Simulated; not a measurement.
# CrIr3: a trial structure relaxed

Aim: relax CrIr3 from this start, structure listed in a database for this formula (R-3m, No. 166), and see where it ends.

Computed with an electronic-structure code (DFT PBE, scalar-relativistic, plane waves, PAW, unless a step's input says otherwise).

### 1 The system as given

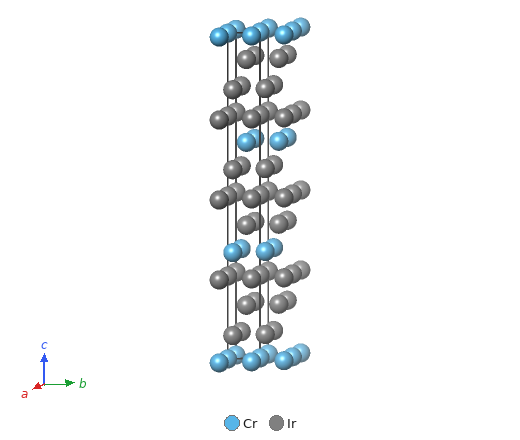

The starting structure, seen slightly off an axis (chromium blue, iridium grey). 2×2×1 cells are drawn. Atoms on the faces are drawn again on the opposite ones. The cell drawn here is the conventional one.

As a file:

```
CELL_PARAMETERS angstrom
1.35299 0.78115 8.80682
-1.35299 0.78115 8.80682
0.00000 -1.56230 8.80682
ATOMIC_POSITIONS crystal
Cr 0.00000 0.00000 0.00000
Ir 0.74552 0.74552 0.74552
Ir 0.50000 0.50000 0.50000
Ir 0.25448 0.25448 0.25448
```

### 2 A first look at the start

File input.yaml:

```yaml
crystal:
  lattice:
    - [1.352988073, 0.7811480282, 8.8068217503]
    - [-1.352988073, 0.7811480282, 8.8068217503]
    - [0.0, -1.5622960563, 8.8068217503]
  atoms:
    - { symbol: Cr, position: [0.0, 0.0, 0.0], spin: 3.0 }
    - { symbol: Ir, position: [0.745516, 0.745516, 0.745516] }
    - { symbol: Ir, position: [0.5, 0.5, 0.5] }
    - { symbol: Ir, position: [0.254484, 0.254484, 0.254484] }
basis:
  ecutwfc: 420
kpoints:
  mp_grid: { grid: [6, 6, 6] }
hamiltonian:
  xc: pbe
scf:
  occupations: { method: gaussian, width: 0.1 }
  lower_state_search: "off"
output:
  forces: true
  stress: true
  eigenvalues: true
  populations: true
magnetization:
  spin_polarized: true
```

Launch:

```
> dft run input.yaml --threads 4 --pin off --max-ram 10240MiB --backend cpu --events-out ev --progress --plain --runs-dir out
```

Standard output (excerpt; [...] marks lines left out):

```text
Warning: RAYON_NUM_THREADS=4 ignored (pool sized by the plan → 4); use --threads N
[...]
Pseudopotentials: kind: paw
Pseudopotential: Cr, paw, valence charge 14, recommended cutoff 420 eV (normal), Cr.paw
Pseudopotential: Ir, paw, valence charge 17, recommended cutoff 420 eV (normal), Ir.paw
Functional definition: PBE
[...]
Crystal: 4 atoms, lattice volume = 55.847 Å³
Basis set: ecut = 420 eV, 1109 PW (Γ), FFT grids on a1−a3, a2−a3, a3, exchange–correlation on 40×40×120 points (8 copies of the dense FFT grid, shifted against one another)
Bands: 41, of which v1, the nominal top of the filled ones, is band 33 counted from 1 (32 counted from 0)
Symmetry: 12 space group operations
Space group: R-3m (ITA 166), of the structure as read, at distance tolerance 3.8e-5 Å
Magnetic group: BNS 166.97 (UNI 1327), of the structure as read, at distance tolerance 3.8e-5 Å
[...]
WARN: the starting moments were not kept: the SCF closed with an absolute magnetisation of 3.5e-5 μB, where they sum to 3 μB in size (1 site). That is at most 0.1 of that sum. Measured as dr2_m measures the in/out step, that magnetisation stands 2.6e-10 eV from none, at or under the [...]
Free energy (F): -39183.800431 eV
[...]
E sigma→0 (E₀):  -39183.787698 eV
Entropy (-TS):   -0.025466 eV (-6.367 meV/atom)
Fermi energy:    23.284776 eV
[...]
--- Forces (eV/Å), atoms counted from 1 ---
  atom   1  Cr    -0.00000000     0.00000000    -0.00000000
  atom   2  Ir     0.00000000    -0.00000000    -0.01597894
  atom   3  Ir     0.00000000    -0.00000000     0.00000000
  atom   4  Ir    -0.00000000     0.00000000     0.01597894
[...]
--- Stress (GPa, compression-positive) ---
        0.273848       0.000000       0.000000
        0.000000       0.273848      -0.000000
        0.000000      -0.000000      -4.352800
  P = ⅓ Tr σ = -1.2684 GPa (-12.684 kbar)
--- Band table (eV; the first three rows and the last of 64) ---
[...]
--- Löwdin populations: 4 sites ---
  site symbol       q [e]    m [muB]
     0     Cr     13.9091    -0.0000
     1     Ir     16.7737     0.0000
     2     Ir     16.8438    -0.0000
     3     Ir     16.7737     0.0000
  spilling = 0.010765 (of n_electrons = 65.000000)
```

Wall time 6.2 s (4 threads of Intel Xeon Platinum 8488C (Sapphire Rapids), shared host); peak memory 0.48 GiB.

Per atom:

```tsv
atom	Löwdin electrons
Cr1	13.91
Ir2	16.77
Ir3	16.84
Ir4	16.77
```

The Löwdin counts miss 0.70 of the 65 electrons, which the atomic orbitals do not span, so they are no charges.

From the probe: pressure -1.3 GPa, largest force 0.02 eV/Å, gap on this mesh none (metal). By this gap the next run takes a mesh of 18×18×18.

(Continued in part 2 of 3.)
